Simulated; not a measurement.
# Single-point calculation of AlH2SO

System: AlH2SO, multiplicity 2.
Method: UKS PBE0-D4/def2-TZVPP.

The geometry is a randomly displaced structure. Figures and captions count atoms from 1; the log counts them from 0 in places.

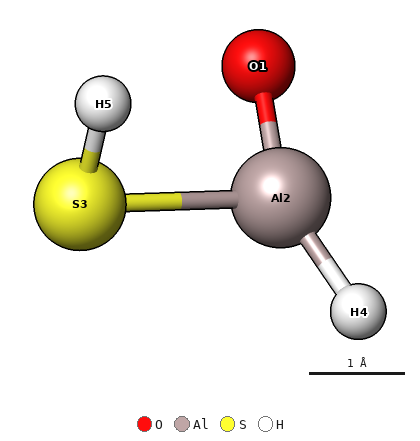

Figure 1. The input geometry (ball-and-stick view, seen at a tilt; atoms are numbered from 1 in the order of the input). Sticks mark near contacts. Bond lengths as drawn: Al–H 1.51 Å, Al–O 1.61 Å, Al–S 2.30 Å and H–S 1.32 Å.

**The input**
```yaml
crystal:
  periodic: [false, false, false]
  atoms:
    - {symbol: O, position_ang: [-0.666400, -0.958900, 1.295600]}
    - {symbol: Al, position_ang: [-0.747600, -0.339700, -0.188200]}
    - {symbol: S, position_ang: [1.487600, 0.168700, -0.306500]}
    - {symbol: H, position_ang: [-1.471600, 0.032300, -1.456900]}
    - {symbol: H, position_ang: [1.365400, 1.085100, 0.636000]}
basis:
  gaussian: {orbitals: def2-TZVPP}
magnetization: {spin_polarized: true, initial_magnetization: 1}
hamiltonian: {xc: pbe0, dispersion: d4}
output: {forces: true, orbitals: {seedname: orbitals}}
```

Hardware: 4 CPU threads, shared host.

Launch command:
```bash
dft run in.yaml --threads 4 --pin off --events-out ev --progress --plain --max-ram 5222MiB
```

**What the program printed**
```
Functional definition: PBE0
  name "PBE0"
  cite "Adamo & Barone, J. Chem. Phys. 110, 6158 (1999) doi:10.1063/1.478522"
  cite "Perdew, Burke & Ernzerhof, Phys. Rev. Lett. 77, 3865 (1996) doi:10.1103/PhysRevLett.77.3865"
  parent pbe
  parameter a = 0.25
  parameter kappa = 0.804
  parameter beta = 0.06672455060314922
  exchange = (1 - a)*pbe_x(kappa = kappa, mu = beta*pi^2/3) + a*exact_x
  correlation = pbe_c(beta = beta)
884 factors; their error is unknown
mean field evaluation 1: about -19491.5234 eV, gradient 5.3e1 eV
mean field evaluation 2: about -19273.6661 eV, gradient 1.3e2 eV
mean field evaluation 4: about -19502.4648 eV, gradient 1.4e1 eV
mean field evaluation 8: about -19503.6635 eV, gradient 1.4e0 eV
mean field evaluation 16: about -19503.6983 eV, gradient 2.3e-2 eV
mean field evaluation 32: about -19503.6892 eV, gradient 1.1e0 eV
mean field -19503.69840266 eV, -716.7476962163 hartree, gradient 4.0e-5 eV, S^2 0.760427; 2 other end points of the search recorded, 0 dependent functions left out
the calculation of the forces begins
reference -19503.69842983 eV, -716.7476972147 hartree; 20, 19 occupied and 123, 124 virtual orbitals, 884 factors
Total energy: -19503.77560824 eV, -716.7505334690 hartree
Atom 0 at    -0.666400    -0.958900     1.295600 Å, force    -0.141577    -0.999264     2.319431 eV/Å
Atom 1 at    -0.747600    -0.339700    -0.188200 Å, force     1.628481     1.176419    -1.925384 eV/Å
Atom 2 at     1.487600     0.168700    -0.306500 Å, force    -0.496573    -0.604437    -0.297951 eV/Å
Atom 3 at    -1.471600     0.032300    -1.456900 Å, force    -0.971381     0.008393    -0.615488 eV/Å
Atom 4 at     1.365400     1.085100     0.636000 Å, force    -0.018949     0.418888     0.519391 eV/Å
Dipole moment:    -0.307719     0.232120    -0.294917 e Å
```

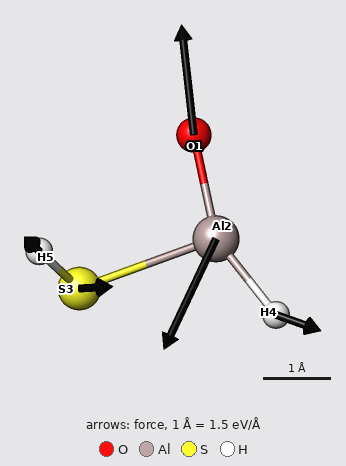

Figure 2. Forces on the atoms as black arrows (ball-and-stick view, seen at a tilt; atoms are numbered from 1 in the order of the input). The largest act on Al2 (2.78 eV/Å); O1 (2.53 eV/Å); H4 (1.15 eV/Å); S3 (0.84 eV/Å). The geometry is not a stationary point of this energy.

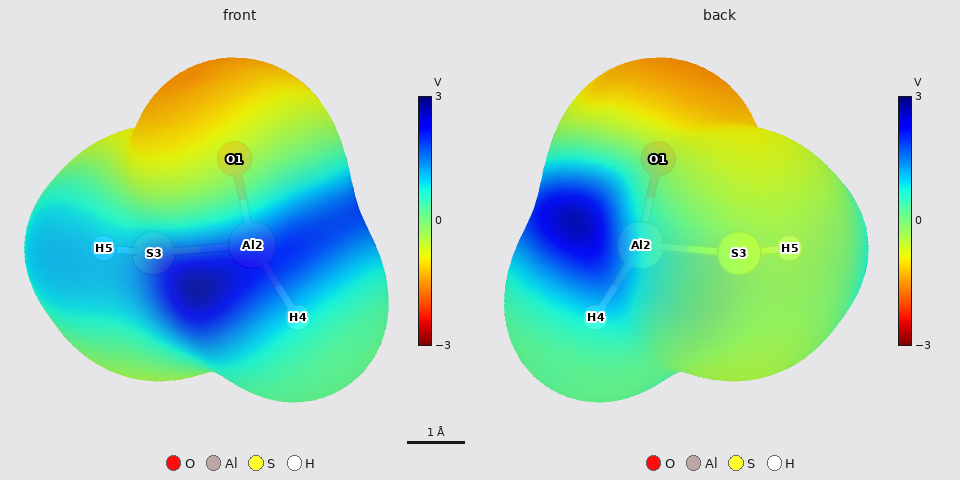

Figure 3. The molecular electrostatic potential painted on the density surface at 0.001 e/bohr³, seen at a tilt and from behind; the colour scale runs from red (negative) to blue (positive).

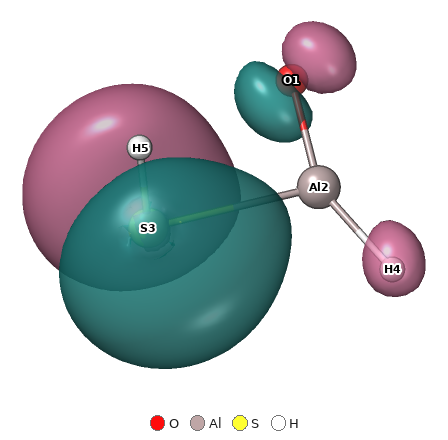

Figure 4. The HOMO (α) at ±0.08 Å⁻³ᐟ² (teal and pink are the two phases), seen at a tilt. Its energy is −7.80 eV.

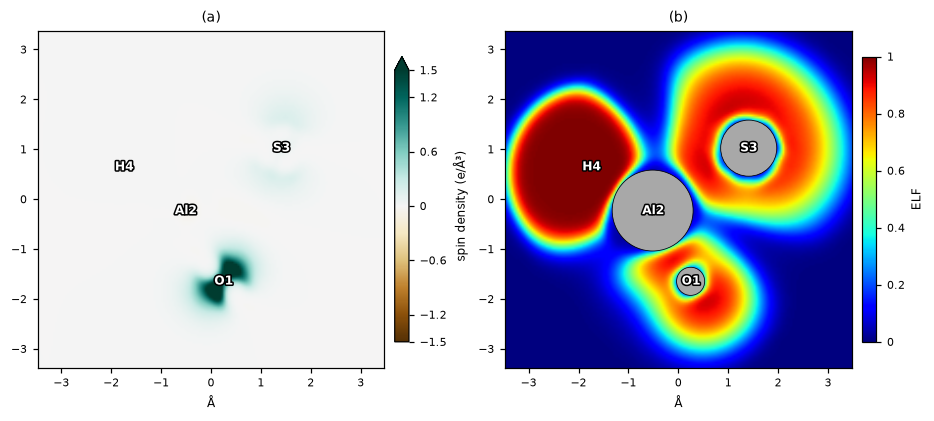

Figure 5. (a) spin density (α minus β); (b) electron localisation function on the plane of atoms S3, Al2 and H4. Grey discs, where drawn, cover atomic cores. Atoms in the plane: O, Al, S and H. Al–O (1.61 Å): the ELF peaks at about 0.90 in the valence shell of O, 0.5 Å from its nucleus, and is about 0.35 at the midpoint. Al–S (2.30 Å): the ELF peaks at about 0.90 in the valence shell of S, 0.9 Å from its nucleus, and is about 0.85 at the midpoint. Al–H (1.51 Å): the ELF climbs to about 1 towards the hydrogen, as it does in any bond to H. The unpaired spin (1 electron) lies mostly on O1 (about 0.7) and S3 (about 0.3), in electrons by Hirshfeld's partition.

**Results in brief**

```tsv
quantity	value
outcome	converged
total energy	−19503.7756 eV
mean-field energy	−19503.6984 eV
dispersion energy	−0.0772 eV
⟨S²⟩	0.760
SCF solution under orbital rotations	stable
HOMO (either spin)	−7.56 eV
LUMO (either spin)	−4.48 eV
largest force (length of the vector)	2.783 eV/Å
dipole moment	2.33 D
wall time	28 s (CPU time 18 s; the host was busy)
peak memory	0.35 GiB
```
